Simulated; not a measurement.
# How the atoms sit in LiF

LiF (space group Fm3̄m, No. 225), a = 4.067 Å. Cell and atoms were relaxed with PBE.

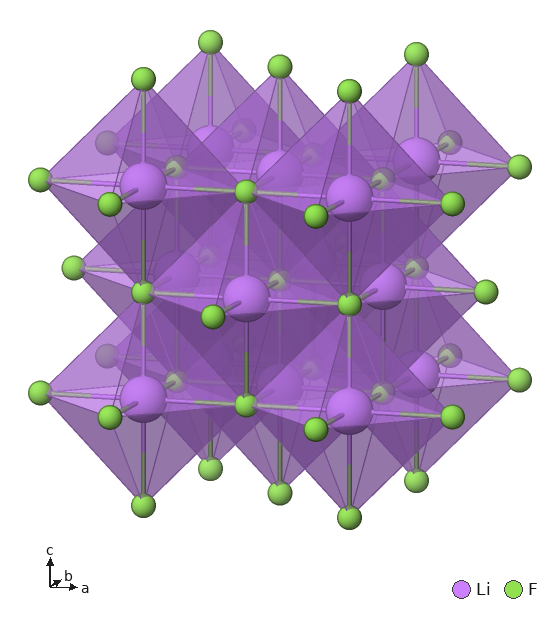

The Li atoms sit inside the shaded polyhedra. Thin lines mark the conventional cell. Atoms beyond the cell are drawn where they complete the neighbours of those inside.

Each Li has six F neighbours, 2.03 Å away, at the corners of a regular octahedron. The LiF₆ octahedra share edges and corners with one another. Each F is bound to six Li. Taken together, the bonds run through the whole crystal in three dimensions.

With 4 formula units in a cell of 67.3 Å³ the density is 2.56 g/cm³.

Run time: 1.8 s on 2 threads of Intel Xeon Platinum 8375C at 2.90GHz (Ice Lake), shared host (cell relaxation, PBE, LiF, 2 atoms, k-mesh 12×12×12, cutoff 420 eV).
